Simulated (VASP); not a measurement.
**GeSi: single-point calculation at one volume of an equation of state**

The run: single-point calculation at one volume of an equation of state of GeSi (4 atoms in the cell). Method and program: Kohn-Sham DFT of a periodic cell, PBE, VASP PAW PBE potentials, recommended, no spin polarisation (VASP 6.6.1).

The structure derives from a Materials Project entry. Its volume is 1.03 times that of the source entry. It belongs to a series of runs on one base structure; here: grid = ENCUT=460 k=14x14x8 ISMEAR=1 SIGMA=0.05 PREC=Accurate EDIFF=1e-06 LREAL=False ADDGRID=False LASPH=True; volume scaled by 1.03.

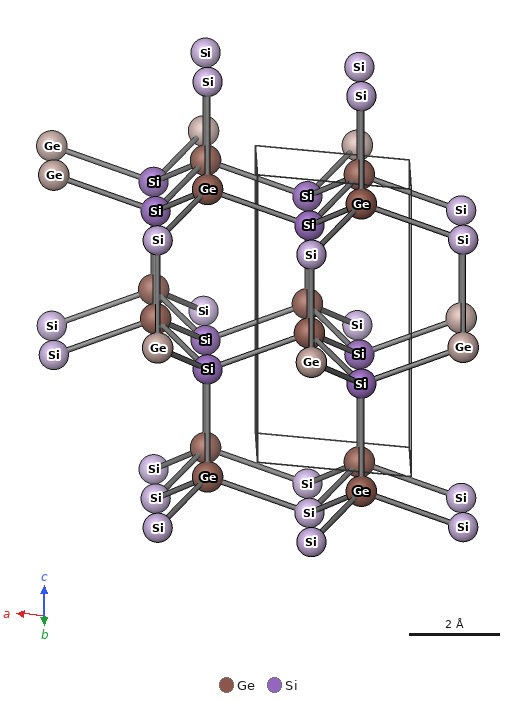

Figure 1. The structure (ball-and-stick view of the cell of the calculation, repeated 2 × 2 × 1, seen at an oblique angle; neighbours outside the cell are drawn fainter).

### INCAR
```
  ADDGRID = F
  ALGO = Normal
  EDIFF = 1E-6
  ENCUT = 460
  GGA = PE
  ISIF = 2
  ISMEAR = 1
  LASPH = T
  LCHARG = F
  LREAL = F
  LWAVE = F
  NELM = 100
  PREC = Accurate
  SIGMA = 0.05
```

### KPOINTS
```
k-points
0
Gamma
  14 14 8
```

### POSCAR
```
SiGe
1.0
    3.9431117465      0.0000000000      0.0000000000
   -1.9715558733      3.4148349424      0.0000000000
    0.0000000000      0.0000000000      6.5146562926
Ge Si
2 2
Direct
    0.3333333333      0.6666666667      0.0003920000
    0.6666666667      0.3333333333      0.5003920000
    0.3333333333      0.6666666667      0.3746070000
    0.6666666667      0.3333333333      0.8746070000
```

Hardware: 1 thread of AMD EPYC (Zen 5), 192 GiB of memory available, shared host.

Command:
```bash
cat potpaw_PBE.64/Ge_d/POTCAR potpaw_PBE.64/Si/POTCAR > POTCAR
mpirun -np 1 vasp_std > vasp.out
```

### OSZICAR
```
N       E                     dE             d eps       ncg     rms          rms(c)
DAV:   1     0.253800181824E+03    0.25380E+03   -0.17328E+04  5862   0.323E+03
DAV:   2     0.186533383045E+02   -0.23515E+03   -0.23025E+03  5340   0.659E+02
DAV:   3    -0.185834044202E+02   -0.37237E+02   -0.36862E+02  6396   0.165E+02
DAV:   4    -0.199319313261E+02   -0.13485E+01   -0.13471E+01  6200   0.359E+01
DAV:   5    -0.199658675838E+02   -0.33936E-01   -0.33931E-01  6586   0.604E+00    0.545E+00
DAV:   6    -0.198083821566E+02    0.15749E+00   -0.91016E-02  6170   0.236E+00    0.328E+00
DAV:   7    -0.197293324365E+02    0.79050E-01   -0.15914E-01  5884   0.265E+00    0.205E-01
DAV:   8    -0.197320888985E+02   -0.27565E-02   -0.14476E-02  6344   0.141E+00    0.102E-01
DAV:   9    -0.197327903148E+02   -0.70142E-03   -0.73630E-04  6146   0.263E-01    0.658E-02
DAV:  10    -0.197329672431E+02   -0.17693E-03   -0.21235E-04  6274   0.111E-01    0.156E-02
DAV:  11    -0.197329825646E+02   -0.15322E-04   -0.35040E-05  6356   0.801E-02    0.657E-03
DAV:  12    -0.197329852665E+02   -0.27018E-05   -0.28823E-06  5142   0.103E-02    0.180E-03
DAV:  13    -0.197329857080E+02   -0.44151E-06   -0.71283E-07  4344   0.866E-03
   1 F= -.19732986E+02 E0= -.19732987E+02  d E =0.389336E-05
```

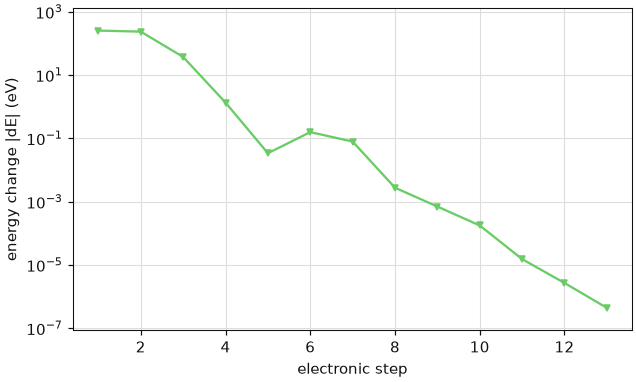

Figure 2. Convergence of the self-consistent field: energy change |dE| against the electronic step. It takes 13 electronic steps. The density is held fixed in the first few steps, and dE rises again when its update begins.

### Parts of OUTCAR
```
EDIFF = 1E-6
   ENCUT = 460
   GGA = PE
   ISIF = 2
   ISMEAR = 1
   LASPH = T
   LREAL = F
   NELM = 100
   PREC = Accurate

 Found    120 irreducible k-points:

 Following reciprocal coordinates:
            Coordinates               Weight
  0.000000  0.000000  0.000000      1.000000
  0.071429  0.000000  0.000000      6.000000
  0.142857  0.000000  0.000000      6.000000
  0.214286  0.000000  0.000000      6.000000
  0.285714  0.000000  0.000000      6.000000
  0.357143  0.000000  0.000000      6.000000
   k-points           NKPTS =    120   k-points in BZ     NKDIM =    120   number of bands    NBANDS=     22
   number of dos      NEDOS =    301   number of ions     NIONS =      4
   total plane-waves  NPLWV =  37632
   dimension x,y,z NGX =    28 NGY =   28 NGZ =   48
   dimension x,y,z NGXF=    56 NGYF=   56 NGZF=   96
   ions per type =               2   2
   NGX,Y,Z   is equivalent  to a cutoff of  11.81, 11.81, 12.25 a.u.
   NGXF,Y,Z  is equivalent  to a cutoff of  23.61, 23.61, 24.50 a.u.
 SYSTEM =  unknown system
   PREC   = accura    normal or accurate (medium, high low for compatibility)
   ISTART =      0    job   : 0-new  1-cont  2-samecut
   ICHARG =      2    charge: 1-file 2-atom 10-const
   ISPIN  =      1    spin polarized calculation?
   LNONCOLLINEAR =      F non collinear calculations
   LSORBIT =      F    spin-orbit coupling
   LASPH  =      T    aspherical Exc in radial PAW
   ENCUT  =  460.0 eV  33.81 Ry    5.81 a.u.   6.90  6.90 11.39*2*pi/ulx,y,z
   NELM   =    100;   NELMIN=  2; NELMDL= -5     # of ELM steps
   EDIFF  = 0.1E-05   stopping-criterion for ELM
   LREAL  =      F    real-space projection
   EDIFFG = 0.1E-04   stopping-criterion for IOM
   NSW    =      0    number of steps for IOM
   IBRION =     -1    ionic relax: 0-MD 1-quasi-New 2-CG
   NFREE  =      0    steps in history (QN), initial steepest desc. (CG)
   ISIF   =      2    stress and relaxation
   ISYM   =      2    0-nonsym 1-usesym 2-fastsym
   POTIM  = 0.5000    time-step for ionic-motion
   TEBEG  =    0.0;   TEEND  =   0.0 temperature during run
   PSTRESS=    0.0 pullay stress
   NELECT =      36.0000    total number of electrons
   NUPDOWN=      -1.0000    fix difference up-down
   EMIN   =  10.00;   EMAX   =-10.00  energy-range for DOS
   EFERMI =   0.00;   METHOD = LEGACY
   ISMEAR =     1;   SIGMA  =   0.05  broadening in eV -4-tet -1-fermi 0-gaus
   EFERMI_NEDOS =   21; number of points for ismear=-14 and -15
   IALGO  =     38    algorithm
   IMIX   =      4    mixing-type and parameters
     AMIX     =   0.40;   BMIX     =  1.00
     AMIX_MAG =   1.60;   BMIX_MAG =  1.00
  volume/ion in A,a.u.               =      21.93       147.99
  Fermi-wavevector in a.u.,A,eV,Ry     =   1.216584  2.299011 20.137677  1.480077
  Thomas-Fermi vector in A             =   2.351933
   LORBIT       =      0    0 simple, 1 ext, 2 COOP (PROOUT), +10 PAW based schemes
   GGA     = PE    functional components
   LHFCALC =     F    Hartree Fock is set to
   AEXX    =    0.0000 exact exchange contribution
   IVDW    =     0    specifies the selected vdW correction
   LEPSILON=     F    determine dielectric tensor
   LRPA    =     F    only Hartree local field effects (RPA)
 non-spin polarized calculation
 Methfessel and Paxton  Order N= 1 SIGMA  =   0.05
  energy-cutoff  :      460.00
  volume of cell :       87.72
 maximum number of plane-waves:      1996
 NGX is ok and might be reduce to    28
   NGX = 13   NGY = 13   NGZ = 23

 number of electron      35.9999978 magnetization

 Free energy of the ion-electron system (eV)
  ---------------------------------------------------
  ext. energy  EPLUGINS =         0.00000000
  ---------------------------------------------------
  free energy    TOTEN  =       -19.73298571 eV

  energy without entropy =      -19.73298960  energy(sigma->0) =      -19.73298701

 E-fermi :   5.3474     XC(G=0):  -9.5629     alpha+bet :-10.8445

 val. band max:        5.3054506748   @ k =   0.0000   0.0000   0.0000
 cond. band min:       5.6981684532   @ k =   0.0000   0.0000   0.0000
 fundamental gap:      0.3927177784
 Fermi energy:         5.3473842203

 k-point     1 :       0.0000    0.0000    0.0000
  band No.  band energies     occupation
      1     -19.2271      2.00000
      2     -19.2271      2.00000
      3     -19.2241      2.00000
      4     -19.2241      2.00000
      5     -19.2215      2.00000
      6     -19.2215      2.00000
      7     -19.2010      2.00000
      8     -19.2010      2.00000
      9     -19.1977      2.00000
     10     -19.1977      2.00000
     11      -7.0915      2.00000
     12      -5.0209      2.00000
     13      -1.9913      2.00000
     14       3.7855      2.00000
     15       3.7855      2.00000
     16       5.0143      2.00000
     17       5.3054      1.99862
     18       5.3055      1.99858
     19       5.6982     -0.00000
     20       6.5354      0.00000
     21       7.3916      0.00000
     22       7.3916      0.00000

 k-point     2 :       0.0714    0.0000    0.0000
  band No.  band energies     occupation
      1     -19.2271      2.00000
      2     -19.2268      2.00000
      3     -19.2241      2.00000
      4     -19.2238      2.00000
      5     -19.2214      2.00000
      6     -19.2212      2.00000
      7     -19.2010      2.00000
      8     -19.2008      2.00000
      9     -19.1978      2.00000
     10     -19.1975      2.00000
     11      -7.0356      2.00000
     12      -4.9644      2.00000
     13      -1.9706      2.00000
     14       3.1970      2.00000
     15       3.6618      2.00000
     16       4.5923      2.00000
     17       4.9199      2.00000
     18       5.1909      2.00009
     19       6.2021     -0.00000
     20       6.9320      0.00000
     21       7.4178      0.00000
     22       7.5675      0.00000

 k-point     3 :       0.1429    0.0000    0.0000
  band No.  band energies     occupation
      1     -19.2274      2.00000
      2     -19.2262      2.00000
      3     -19.2243      2.00000
      4     -19.2232      2.00000
      5     -19.2210      2.00000
      6     -19.2204      2.00000
      7     -19.2012      2.00000
      8     -19.2006      2.00000
      9     -19.1982      2.00000
     10     -19.1972      2.00000
     11      -6.8691      2.00000
     12      -4.7963      2.00000
     13      -1.9257      2.00000
     14       2.2080      2.00000
     15       3.3654      2.00000
     16       3.4426      2.00000
     17       4.6385      2.00000
     18       4.9112      2.00000
     19       6.5440      0.00000
     20       7.2830      0.00000
     21       7.9651      0.00000
     22       7.9856      0.00000

 k-point     4 :       0.2143    0.0000    0.0000
  band No.  band energies     occupation
      1     -19.2280      2.00000
      2     -19.2253      2.00000
      3     -19.2245      2.00000
      4     -19.2222      2.00000
      5     -19.2202      2.00000
      6     -19.2193      2.00000
      7     -19.2015      2.00000
      8     -19.2000      2.00000
      9     -19.1986      2.00000
     10     -19.1966      2.00000
     11      -6.5959      2.00000
     12      -4.5220      2.00000
     13      -1.9203      2.00000
     14       1.3121      2.00000
     15       2.2760      2.00000
     16       3.0195      2.00000
     17       4.1969      2.00000
     18       4.5787      2.00000
     19       6.4098      0.00000
     20       7.5117      0.00000
     21       8.3935      0.00000
     22       8.4116      0.00000

 k-point     5 :       0.2857    0.0000    0.0000
  band No.  band energies     occupation
      1     -19.2287      2.00000
      2     -19.2253      2.00000
      3     -19.2239      2.00000
      4     -19.2214      2.00000
      5     -19.2191      2.00000
      6     -19.2181      2.00000
      7     -19.2019      2.00000
      8     -19.1993      2.00000
      9     -19.1991      2.00000
     10     -19.1959      2.00000
     11      -6.2257      2.00000
     12      -4.1566      2.00000
     13      -2.0776      2.00000
     14       0.7236      2.00000
     15       1.1730      2.00000
     16       2.7043      2.00000
     17       3.6597      2.00000
     18       4.2720      2.00000
     19       6.2011     -0.00000
     20       7.5555      0.00000
     21       8.4444      0.00000
     22       8.6517      0.00000

 k-point     6 :       0.3571    0.0000    0.0000
  band No.  band energies     occupation
      1     -19.2295      2.00000
      2     -19.2257      2.00000
      3     -19.2231      2.00000
      4     -19.2208      2.00000
      5     -19.2180      2.00000
      6     -19.2170      2.00000
      7     -19.2022      2.00000
      8     -19.1996      2.00000
      9     -19.1985      2.00000
     10     -19.1953      2.00000
     11      -5.7808      2.00000
     12      -3.7522      2.00000
     13      -2.4478      2.00000
     14       0.1748      2.00000
     15       0.5545      2.00000
     16       2.4604      2.00000
     17       3.1068      2.00000
     18       4.0332      2.00000
     19       6.0022     -0.00000
     20       7.4253      0.00000
     21       8.7086      0.00000
     22       8.7650      0.00000

 [... further k-points ...]

------------------------ aborting loop because EDIFF is reached ----------------------------------------

  FORCE on cell =-STRESS in cart. coord.  units (eV):
  Direction    XX          YY          ZZ          XY          YZ          ZX
  --------------------------------------------------------------------------------------
  -------------------------------------------------------------------------------------
  Total       -0.1102500     -0.1102500     -0.1480623      0.0000000      0.0000000      0.0000000
  in kB       -2.0136717     -2.0136717     -2.7042993      0.0000000      0.0000000      0.0000000
  external PRESSURE =      -2.2438809 kB  Pullay stress =       0.0000000 kB

 VOLUME and BASIS-vectors are now :
 -----------------------------------------------------------------------------
  energy-cutoff  :      460.00
  volume of cell :       87.72
      direct lattice vectors                 reciprocal lattice vectors
     3.943111747  0.000000000  0.000000000     0.253606812  0.146419961  0.000000000
    -1.971555873  3.414834942  0.000000000     0.000000000  0.292839923  0.000000000
     0.000000000  0.000000000  6.514656293     0.000000000  0.000000000  0.153500040

 POSITION                                       TOTAL-FORCE (eV/Angst)
 -----------------------------------------------------------------------------------
     -0.00000      2.27656      0.00255         0.000000      0.000000      0.003260
      1.97156      1.13828      3.25988        -0.000000      0.000000      0.003260
     -0.00000      2.27656      2.44044        -0.000000     -0.000000     -0.003260
      1.97156      1.13828      5.69776         0.000000     -0.000000     -0.003260
 -----------------------------------------------------------------------------------
    total drift:                               -0.000000     -0.000000     -0.000371

  FREE ENERGIE OF THE ION-ELECTRON SYSTEM (eV)
  ---------------------------------------------------
  free  energy   TOTEN  =       -19.7329857080 eV

  energy  without entropy=      -19.7329896013  energy(sigma->0) =      -19.73298701
```

### CONTCAR
```
SiGe
   1.00000000000000
     3.9431117465000001    0.0000000000000000    0.0000000000000000
    -1.9715558733000000    3.4148349424000002    0.0000000000000000
     0.0000000000000000    0.0000000000000000    6.5146562925999998
  Ge              Si
     2     2
Direct
     0.3333333332999970    0.6666666667000030    0.0003919999999979
     0.6666666667000030    0.3333333332999970    0.5003919999999979
     0.3333333332999970    0.6666666667000030    0.3746069999999975
     0.6666666667000030    0.3333333332999970    0.8746069999999975

  0.00000000E+00  0.00000000E+00  0.00000000E+00
  0.00000000E+00  0.00000000E+00  0.00000000E+00
  0.00000000E+00  0.00000000E+00  0.00000000E+00
  0.00000000E+00  0.00000000E+00  0.00000000E+00
```

### Key numbers

| quantity | value |
| --- | --- |
| outcome | converged |
| space group (tolerance 0.01 Å) | P6₃mc (186) |
| electrons treated | 36 |
| free energy | −19.7330 eV |
| Fermi energy | 5.347 eV |
| gap on the k-point mesh | 0.39 eV |
| pressure | −0.22 GPa |
| largest force (length of the vector) | 0.003 eV/Å |
| wall time | 82 s |
| peak memory | 0.27 GiB |

### Remarks

Settings chosen away from the usual ones: grid = ENCUT=460 k=14x14x8 ISMEAR=1 SIGMA=0.05 PREC=Accurate EDIFF=1e-06 LREAL=False ADDGRID=False LASPH=True; volume scaled by 1.03. The settings depart from the standard set-up of this series, which can bear on the numbers.
